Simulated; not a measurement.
## Run report: Gd, single-point calculation

- system: Gd (Fm-3m, 4 atoms in the cell)
- method: DFT, PBE, all-electron LAPW, scalar-relativistic, spin-polarised

The structure derives from a Materials Project entry. It belongs to a series of runs on one base structure; here: moments start ++--, LAPW. Figures and captions count atoms from 1; the log counts them from 0 in places.

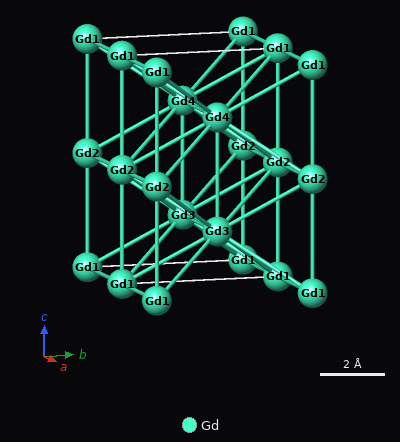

Fig. 1: The input geometry (ball-and-stick view of the cell of the calculation, repeated 2 × 1 × 1, seen slightly off an axis; atoms are numbered from 1 in the order of the input). Near neighbours in the crystal (not all of them lie inside the picture): Gd has 12 Gd at 3.66 Å.

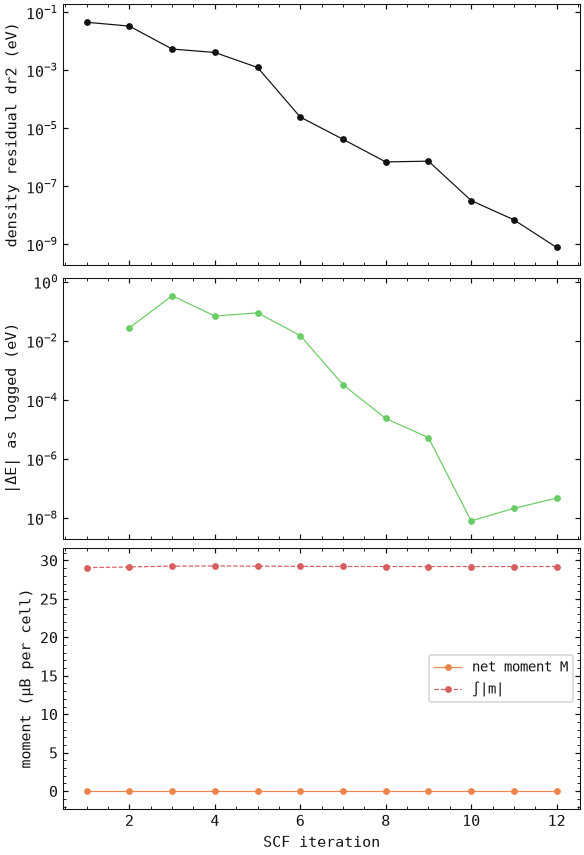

Fig. 2: Convergence of the self-consistent field: density residual dr2, size of the energy change and magnetic moment against the SCF iteration. The residual falls almost steadily, with no more than small rises. The net moment stays at 0.0 μB per cell.

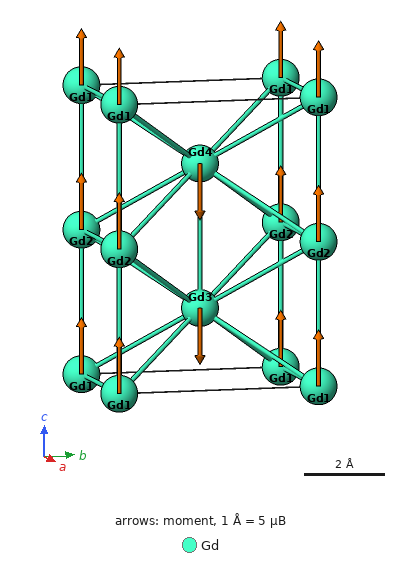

Fig. 3: Magnetic moments of the sites as orange arrows (ball-and-stick view of the cell of the calculation, seen slightly off an axis; atoms are numbered from 1 in the order of the input); small moments hardly show. The run is collinear, so the axis drawn is arbitrary. Site moments: Gd3, Gd4 (−7.25 μB); Gd1, Gd2 (7.25 μB). They are counted near the atoms and needn't add up to the moment of the cell.

The input and output of the run follow.

Input:
```yaml
crystal:
  lattice:
    - [0.0, 2.5858190855, 2.5858190855]
    - [-5.171638171, 0.0, 0.0]
    - [0.0, -5.171638171, 5.171638171]
  atoms:
    - { symbol: Gd, position: [0.0, 0.0, 0.0], spin: 7.0 }
    - { symbol: Gd, position: [0.0, 0.0, 0.5], spin: 7.0 }
    - { symbol: Gd, position: [0.5, 0.5, 0.25], spin: -7.0 }
    - { symbol: Gd, position: [0.5, 0.5, 0.75], spin: -7.0 }
magnetization:
  spin_polarized: true
kpoints:
  mp_grid: { grid: [8, 6, 4] }
scf:
  occupations: { method: fermi_dirac, width: 0.05 }
hamiltonian:
  xc: pbe
  pseudopotentials: { kind: all_electron, lapw: { basis_error: 0.001 } }
output:
  forces: true
  stress: true
  eigenvalues: true
  populations: true
```

Launched with:
```bash
dft run input.yaml --threads 2 --pin off --max-ram 6144MiB --backend cpu --events-out ev --progress --plain --runs-dir out
```

Log:
```
Gd: projections on atomic orbitals take those of the free atom 1s2 2s2 2p6 3s2 3p6 3d10 4s2 4p6 4d10 4f7 5s2 5p6 5d1 6s2, of charge +0.00 (hamiltonian.pseudopotentials.projection_atoms)
LAPW: plane waves up to 6.212 Å⁻¹, error target 1.0e-3 eV per atom; small_component_spin mean_spin; Gd in spheres of 1.828 Å, 28 of its electrons in bands, Dirac shells [] (how accurate: hamiltonian.pseudopotentials.lapw.basis_error, Limitations)
Engine: dft, aarch64-unknown-linux-gnu
Pseudopotentials: kind: all_electron
Pseudopotential: Gd, LAPW, valence charge 28, lapw/all_electron/scalar/gaussian/Gd, Koelling and Harmon's equation, gaussian nucleus
Functional definition: PBE
  parameter kappa = 0.804
  parameter beta = 0.06672455060314922
  exchange = pbe_x(kappa = kappa, mu = beta*pi^2/3)
  correlation = pbe_c(beta = beta)
Crystal: 4 atoms, lattice volume = 138.320 Å³
Basis set: ecut = 147.03990128902183 eV, 563 PW (Γ), exchange–correlation at level 2
Bands: 84, of which v1, the nominal top of the filled ones, is band 56 counted from 1 (55 counted from 0)
Symmetry: 16 space group operations
Space group: P4/mmm (ITA 123), of the structure as read, at distance tolerance 5.2e-5 Å
Magnetic group: BNS 123.350 (UNI 1010), of the structure as read, at distance tolerance 5.2e-5 Å
k-points: 60 of 192
Non-local potential: Gd, projectors of the file, none
Initial density: superposition of atomic densities (chi_scale 0.1, normalization cell)
Starting moments: Σ|m| = 28 μB on 4 of 4 sites
Starting magnetic order: antiferromagnet; a translation exchanges its spin sublattices: spin-degenerate at every k-point
Initial wavefunctions: plane waves of lowest kinetic energy (no species holds an atomic orbital)
Functional: x = pbe(κ = 0.804, μ = 0.2195149727645171), c = pbe(β = 0.06672455060314922)
iter 1 solved again at ethr=4.02e-5 eV; its pass at ethr=1.00e-1 eV (dr2=4.50e-2 eV) is discarded
SCF iter   1: F=—  HF=-1226772.503046 eV  |F-HF|=—  |Δ(HF+E_count)|=         —  Δρ=5.23e-3 (↑5.23e-3 ↓5.23e-3)  dr2=4.52e-2  dr2_m=2.51e-2  M=0.000 μB ∫|m|=29.063 μB  β_m=0.30  ethr=4.02e-5  ⟨swp⟩=3.0  Hψ=64657  notcnv=0
Mixer restart at iter 1: flushing history
preconditioner: auto → Kerker (q_TF=auto, 2.634 Å⁻¹)  [metal: Δε(μ)=0.036 eV  Ē_g=11.995 eV  σ=0.050 eV  W_gap=0.18  n_scr=44 (ndim 8)  ℏωp=25.3 eV  f_vac=0.000  D(μ)=6.01/eV (n_scr^D=52)]
spin=Collinear: Kerker preconditioning applied to the charge; magnetization (m = ρ↑ − ρ↓) channel mixes plain (no charge-response kernel on spin).
SCF iter   2: F=—  HF=-1226772.531180 eV  |F-HF|=—  |Δ(HF+E_count)|=   2.81e-2  Δρ=4.19e-3 (↑4.19e-3 ↓4.19e-3)  dr2=3.33e-2  dr2_m=1.56e-2  M=0.000 μB ∫|m|=29.156 μB  β_m=0.53  ethr=4.02e-5  ⟨swp⟩=2.6  Hψ=30436  notcnv=0
SCF iter   3: F=—  HF=-1226772.875232 eV  |F-HF|=—  |Δ(HF+E_count)|=   3.44e-1  Δρ=1.40e-3 (↑1.40e-3 ↓1.40e-3)  dr2=5.40e-3  dr2_m=1.55e-3  M=-0.000 μB ∫|m|=29.261 μB  β_m=0.45  ethr=2.98e-5  ⟨swp⟩=3.0  Hψ=32093  notcnv=0
SCF iter   4: F=—  HF=-1226772.945576 eV  |F-HF|=—  |Δ(HF+E_count)|=   7.03e-2  Δρ=9.84e-4 (↑9.84e-4 ↓9.84e-4)  dr2=4.11e-3  dr2_m=5.80e-4  M=-0.000 μB ∫|m|=29.286 μB  β_m=0.73  ethr=4.82e-6  ⟨swp⟩=3.0  Hψ=30593  notcnv=0
SCF iter   5: F=—  HF=-1226773.036056 eV  |F-HF|=—  |Δ(HF+E_count)|=   9.05e-2  Δρ=4.95e-4 (↑4.95e-4 ↓4.95e-4)  dr2=1.25e-3  dr2_m=1.29e-4  M=0.000 μB ∫|m|=29.257 μB  β_m=0.86  ethr=3.67e-6  ⟨swp⟩=3.0  Hψ=30434  notcnv=0
iter 6 solved again at ethr=2.21e-8 eV; its pass at ethr=1.11e-6 eV (dr2=2.48e-5 eV) is discarded
SCF iter   6: F=—  HF=-1226773.051462 eV  |F-HF|=—  |Δ(HF+E_count)|=   1.54e-2  Δρ=9.30e-5 (↑9.26e-5 ↓9.30e-5)  dr2=2.45e-5  dr2_m=7.20e-6  M=0.000 μB ∫|m|=29.230 μB  β_m=0.93  ethr=2.21e-8  ⟨swp⟩=2.4  Hψ=49449  notcnv=0
SCF iter   7: F=—  HF=-1226773.051795 eV  |F-HF|=—  |Δ(HF+E_count)|=   3.33e-4  Δρ=2.84e-5 (↑2.84e-5 ↓2.75e-5)  dr2=4.21e-6  dr2_m=4.77e-7  M=-0.000 μB ∫|m|=29.218 μB  β_m=0.97  ethr=2.19e-8  ⟨swp⟩=3.0  Hψ=29969  notcnv=0
SCF iter   8: F=—  HF=-1226773.051819 eV  |F-HF|=—  |Δ(HF+E_count)|=   2.39e-5  Δρ=1.22e-5 (↑8.96e-6 ↓1.22e-5)  dr2=6.98e-7  dr2_m=7.34e-8  M=0.000 μB ∫|m|=29.213 μB  β_m=0.97  ethr=3.76e-9  ⟨swp⟩=3.0  Hψ=29934  notcnv=0
SCF iter   9: F=—  HF=-1226773.051824 eV  |F-HF|=—  |Δ(HF+E_count)|=   5.37e-6  Δρ=8.63e-6 (↑8.63e-6 ↓3.74e-6)  dr2=7.42e-7  dr2_m=1.43e-8  M=-0.000 μB ∫|m|=29.212 μB  β_m=0.68  ethr=6.23e-10  ⟨swp⟩=2.9  Hψ=29675  notcnv=0
SCF iter  10: F=—  HF=-1226773.051824 eV  |F-HF|=—  |Δ(HF+E_count)|=   8.15e-9  Δρ=3.03e-6 (↑2.77e-6 ↓3.03e-6)  dr2=3.26e-8  dr2_m=5.70e-9  M=0.000 μB ∫|m|=29.211 μB  β_m=0.82  ethr=6.23e-10  ⟨swp⟩=2.0  Hψ=29302  notcnv=0
SCF iter  11: F=—  HF=-1226773.051824 eV  |F-HF|=—  |Δ(HF+E_count)|=   2.17e-8  Δρ=1.25e-6 (↑1.25e-6 ↓1.25e-6)  dr2=7.09e-9  dr2_m=6.83e-10  M=-0.000 μB ∫|m|=29.210 μB  β_m=0.91  ethr=2.91e-11  ⟨swp⟩=3.0  Hψ=30306  notcnv=0
SCF iter  12: F=-1226773.051824 eV  HF=-1226773.051825 eV  |F-HF|=2.14e-8  |Δ(HF+E_count)|=   4.80e-8  Δρ=6.47e-7 (↑6.47e-7 ↓6.44e-7)  dr2=7.90e-10  dr2_m=3.91e-10  M=-0.000 μB ∫|m|=29.211 μB  ethr=7.47e-12 (applied; sched 6.33e-12)  ⟨swp⟩=3.0  Hψ=30304  notcnv=0
SCF 1 converged in 12 iterations: F = -1226773.051824 eV  dr2 = 7.90e-10
SCF converged after 12 iterations
Magnetization: -0.0000 μB (56.0000 up, 56.0000 down)
Absolute magnetization: 29.2106 μB (∫|ρ↑−ρ↓|)
Spin contamination: 14.2308 ħ² per cell (⟨S²⟩ above its minimum at these occupations)
Per-site moments (μB) at R_I (Å): [(7.250357234671494, 1.8284501830326039), (7.250357234671494, 1.8284501830326039), (-7.2503576182986045, 1.8284501830326039), (-7.2503576182986045, 1.8284501830326039)]
Free energy (F): -1226773.051824 eV
Harris-Foulkes:  -1226773.051825 eV  (|F-HF|=2.14e-8)
Internal energy: -1226772.982157 eV  (E = F + TS)
E sigma→0 (E₀):  -1226773.016991 eV
Entropy (-TS):   -0.069667 eV (-17.417 meV/atom)
Fermi energy:    13.488044 eV
--- Per-component energies (eV) ---
  E_band       = -5110.704544
  E_kinetic    = 1333486.421367
  E_xc         = -27218.114472
  E_electrostatic = -2533041.289052  (all electrons and nuclei)
  E_smearing   = -0.069667  (= −TS)
  E_closure    = 0.000000  (closes the sum)
  E_atoms      = -1226716.715253  (free atoms, spherical and without spin; not in F)
  Σ components = -1226773.051824   (vs F -1226773.051824, Δ=0.00e0)
  Basis errors (estimates in eV, not in F): energy 2.5e-4 per atom: plane waves 1.6e-4 (8.4e-5 summed), levels above the bands 1.8e-45, relativity 2.5e-7, radial functions 8.9e-5, core shells 1.6e-7; eigenvalues (radial functions only) 9.6e-7; not estimated: angular momenta, meshes, grids; target (lapw.basis_error) 1.0e-3; muffin-tin radii Gd 1.828 Å
--- Forces (eV/Å), atoms counted from 1 ---
  atom   1  Gd     0.00000000     0.00000000    -0.00000000
  atom   2  Gd     0.00000000    -0.00000000     0.00000000
  atom   3  Gd     0.00000000     0.00000000     0.00000000
  atom   4  Gd     0.00000000     0.00000000     0.00000000
  max |Σ_I F_I| component: 1.97e-31 eV/Å
--- Stress (GPa, compression-positive) ---
       -1.655758       0.000000      -0.000000
        0.000000      -1.842428       0.000001
       -0.000000       0.000001      -1.842428
  P = ⅓ Tr σ = -1.7802 GPa (-17.802 kbar)
--- Band table (eV; the first three rows and the last of 120) ---
  k-point 0 ↑: bands = ["-129.9290", "-129.9290", "-129.9273", "-129.9273", "-129.9101", "-129.9101", "-129.9053", "-129.9053", "-129.9053", "-129.9053", "-124.0285", "-124.0285", "-124.0285", "-124.0285", "-124.0258", "-124.0258", "-124.0248", "-124.0248", "-124.0219", "-124.0219", "-31.6277", "-31.6100", "-28.4914", "-28.4701", "-9.2203", "-9.1027", "-9.0330", "-8.8973", "-8.8973", "-8.8638", "-6.9311", "-6.7404", "-6.7340", "-6.5206", "-6.5206", "-6.4917", "8.8594", "8.8898", "8.9001", "8.9038", "8.9099", "8.9130", "8.9139", "8.9139", "8.9289", "8.9295", "8.9344", "8.9344", "8.9604", "8.9611", "8.9624", "11.7944", "12.0221", "12.3022", "12.5865", "13.5235", "13.5278", "13.9992", "14.0310", "14.0702", "14.0896", "14.0923", "14.0983", "14.0983", "14.1623", "14.1780", "14.1870", "14.1870", "14.2367", "14.2735", "14.3699", "14.5073", "14.6576", "15.3593", "15.3593", "15.5489", "15.9612", "16.2965", "16.7584", "16.9322", "17.4348", "17.6234", "17.8472", "19.3817"]
  k-point 1 ↑: bands = ["-129.9290", "-129.9290", "-129.9273", "-129.9273", "-129.9101", "-129.9101", "-129.9053", "-129.9053", "-129.9053", "-129.9053", "-124.0285", "-124.0285", "-124.0285", "-124.0285", "-124.0258", "-124.0258", "-124.0248", "-124.0248", "-124.0219", "-124.0219", "-31.6251", "-31.6126", "-28.4883", "-28.4732", "-9.1744", "-9.0927", "-9.0434", "-8.9461", "-8.8924", "-8.8687", "-6.8734", "-6.7393", "-6.7347", "-6.5833", "-6.5164", "-6.4959", "8.8675", "8.8942", "8.9022", "8.9039", "8.9071", "8.9127", "8.9177", "8.9197", "8.9239", "8.9260", "8.9298", "8.9346", "8.9526", "8.9553", "9.2322", "11.0288", "12.0152", "12.7584", "12.9200", "13.2955", "13.6391", "13.9736", "14.0333", "14.0732", "14.0814", "14.0859", "14.0969", "14.1008", "14.1055", "14.1558", "14.1583", "14.1852", "14.1938", "14.2187", "14.4245", "14.5481", "15.1092", "15.2876", "15.5063", "15.7004", "15.8770", "16.1274", "16.4888", "17.0129", "17.1550", "17.6234", "18.3545", "18.7172"]
  k-point 2 ↑: bands = ["-129.9290", "-129.9290", "-129.9273", "-129.9273", "-129.9101", "-129.9101", "-129.9053", "-129.9053", "-129.9053", "-129.9053", "-124.0285", "-124.0285", "-124.0285", "-124.0285", "-124.0258", "-124.0258", "-124.0248", "-124.0248", "-124.0219", "-124.0219", "-31.6188", "-31.6188", "-28.4808", "-28.4808", "-9.0682", "-9.0682", "-9.0617", "-9.0617", "-8.8806", "-8.8806", "-6.7368", "-6.7368", "-6.7308", "-6.7308", "-6.5062", "-6.5062", "8.8878", "8.8878", "8.9038", "8.9038", "8.9063", "8.9063", "8.9193", "8.9193", "8.9291", "8.9291", "8.9336", "8.9336", "8.9402", "8.9402", "9.9787", "9.9787", "12.5317", "12.5317", "13.1406", "13.1406", "13.8581", "13.8581", "14.0471", "14.0471", "14.0729", "14.0729", "14.1135", "14.1135", "14.1138", "14.1138", "14.1369", "14.1369", "14.1906", "14.1906", "14.6653", "14.6653", "15.1360", "15.1360", "15.7732", "15.7732", "15.9101", "15.9101", "16.5877", "16.5877", "17.7253", "17.7253", "17.9055", "17.9055"]
  k-point 59 ↓: bands = ["-129.9290", "-129.9290", "-129.9273", "-129.9273", "-129.9101", "-129.9101", "-129.9053", "-129.9053", "-129.9053", "-129.9053", "-124.0285", "-124.0285", "-124.0285", "-124.0285", "-124.0258", "-124.0258", "-124.0248", "-124.0248", "-124.0219", "-124.0219", "-31.6014", "-31.6014", "-28.4592", "-28.4592", "-9.2124", "-9.2124", "-9.0362", "-9.0362", "-9.0246", "-9.0246", "-6.8813", "-6.8813", "-6.7073", "-6.7073", "-6.6879", "-6.6879", "8.8752", "8.8752", "8.8992", "8.8992", "8.9067", "8.9067", "8.9100", "8.9100", "8.9200", "8.9200", "8.9422", "8.9422", "8.9666", "8.9666", "12.5467", "12.5467", "12.6008", "12.6008", "13.3080", "13.3080", "13.6735", "13.6735", "14.0131", "14.0131", "14.0321", "14.0321", "14.0718", "14.0718", "14.1183", "14.1183", "14.1879", "14.1879", "14.2083", "14.2083", "14.2453", "14.2453", "14.6516", "14.6516", "14.8108", "14.8108", "15.7571", "15.7571", "16.6790", "16.6790", "18.5475", "18.5475", "19.0432", "19.0432"]
--- Löwdin populations: 4 sites ---
  site symbol       q [e]    m [muB]
     0     Gd     63.9663     7.3758
     1     Gd     63.9663     7.3758
     2     Gd     63.9663    -7.3758
     3     Gd     63.9663    -7.3758
  spilling = 0.000526 (of n_electrons = 256.000000)
```

File populations.tsv:
```
# site	symbol	l	j	q_up	q_dn
# orbitals = lowdin
# n_electrons = 256.000000
# spilling = 0.000526
# projection_atom_Gd: 1s2 2s2 2p6 3s2 3p6 3d10 4s2 4p6 4d10 4f7 5s2 5p6 5d1 6s2
0	Gd	0_1S	-	1.000000	1.000000
0	Gd	0_2S	-	0.999991	0.999991
0	Gd	0_3S	-	0.999876	0.999880
0	Gd	0_4S	-	0.998675	0.998738
0	Gd	0_5S	-	0.977891	0.981860
0	Gd	0_6S	-	0.423107	0.376574
0	Gd	1_2P	-	3.000000	3.000000
0	Gd	1_3P	-	2.999998	2.999998
0	Gd	1_4P	-	2.999893	2.999895
0	Gd	1_5P	-	2.982249	2.974052
0	Gd	2_3D	-	4.999999	4.999998
0	Gd	2_4D	-	4.999967	4.999954
0	Gd	2_5D	-	1.296800	0.846975
0	Gd	3_4F	-	6.992624	0.117329
1	Gd	0_1S	-	1.000000	1.000000
1	Gd	0_2S	-	0.999991	0.999991
1	Gd	0_3S	-	0.999876	0.999880
1	Gd	0_4S	-	0.998675	0.998738
1	Gd	0_5S	-	0.977891	0.981860
1	Gd	0_6S	-	0.423107	0.376574
1	Gd	1_2P	-	3.000000	3.000000
1	Gd	1_3P	-	2.999998	2.999998
1	Gd	1_4P	-	2.999893	2.999895
1	Gd	1_5P	-	2.982249	2.974052
1	Gd	2_3D	-	4.999999	4.999998
1	Gd	2_4D	-	4.999967	4.999954
1	Gd	2_5D	-	1.296800	0.846975
1	Gd	3_4F	-	6.992624	0.117329
2	Gd	0_1S	-	1.000000	1.000000
2	Gd	0_2S	-	0.999991	0.999991
2	Gd	0_3S	-	0.999880	0.999876
2	Gd	0_4S	-	0.998738	0.998675
2	Gd	0_5S	-	0.981860	0.977891
2	Gd	0_6S	-	0.376574	0.423107
2	Gd	1_2P	-	3.000000	3.000000
2	Gd	1_3P	-	2.999998	2.999998
2	Gd	1_4P	-	2.999895	2.999893
2	Gd	1_5P	-	2.974052	2.982249
2	Gd	2_3D	-	4.999998	4.999999
2	Gd	2_4D	-	4.999954	4.999967
2	Gd	2_5D	-	0.846975	1.296800
2	Gd	3_4F	-	0.117329	6.992624
3	Gd	0_1S	-	1.000000	1.000000
3	Gd	0_2S	-	0.999991	0.999991
3	Gd	0_3S	-	0.999880	0.999876
3	Gd	0_4S	-	0.998738	0.998675
3	Gd	0_5S	-	0.981860	0.977891
3	Gd	0_6S	-	0.376574	0.423107
3	Gd	1_2P	-	3.000000	3.000000
3	Gd	1_3P	-	2.999998	2.999998
3	Gd	1_4P	-	2.999895	2.999893
3	Gd	1_5P	-	2.974052	2.982249
3	Gd	2_3D	-	4.999998	4.999999
3	Gd	2_4D	-	4.999954	4.999967
3	Gd	2_5D	-	0.846975	1.296800
3	Gd	3_4F	-	0.117329	6.992624
```

Key numbers:

- outcome: converged
- space group (tolerance 0.01 Å): Fm-3m (225)
- electrons in bands (core shells apart): 112
- free energy: −1226773.0518 eV
- Fermi energy: 13.488 eV
- net moment of the cell: 0.00 μB
- integrated absolute moment: 29.21 μB
- pressure: −1.78 GPa
- largest force (length of the vector): under 0.001 eV/Å
- hardware: 2 threads of Arm Neoverse V2, 24 GiB of memory available, shared host
- wall time: 1.8 min (CPU time 3.6 min)
- peak memory: 1.3 GiB
